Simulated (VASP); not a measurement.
# Phonons of MgI₂

MgI₂ (space group P3̄m1, No. 164); a = 4.071 Å and c = 6.682 Å. The plot shows phonons computed with LDA in VASP from the forces in 3 × 3 × 2 supercells with displaced atoms (a plane-wave cutoff of 350 eV and 2 × 2 × 2 k-points in the supercell). The density of states beside it is slightly smoothed.

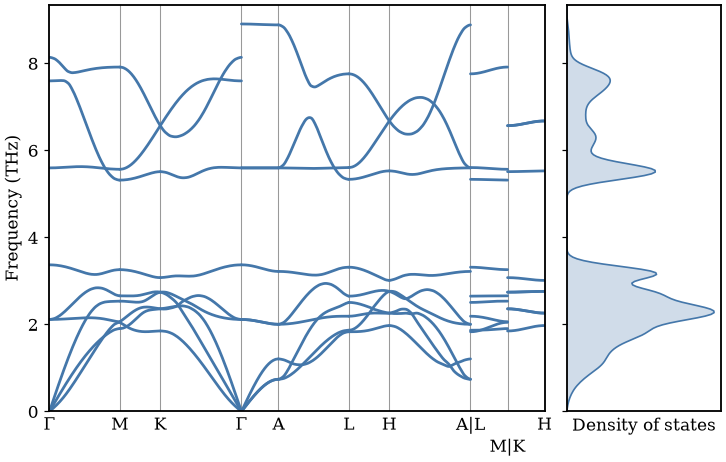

**What is the widest gap in the spectrum on these lines?** It runs from 3.37 to 5.32 THz, with six branches below it.

**What is the highest frequency on the path, in THz and in cm⁻¹?** 8.91 THz, which is 297 cm⁻¹.

**How many atoms does the primitive cell hold, judging by the number of branches?** Three: there are 9 branches, three for each atom.

**Which of the acoustic branches coincide along a line from Γ?** Along Γ–A, for example, the two lowest branches coincide: they are the transverse acoustic pair, which reaches 0.74 THz at A.

The run (VASP, finite displacements, LDA, MgI2, 54 atoms, k-mesh 2×2×2, cutoff 350 eV) took 60 min on 4 MPI ranks of AMD EPYC 7R43 (Zen 3), shared host.
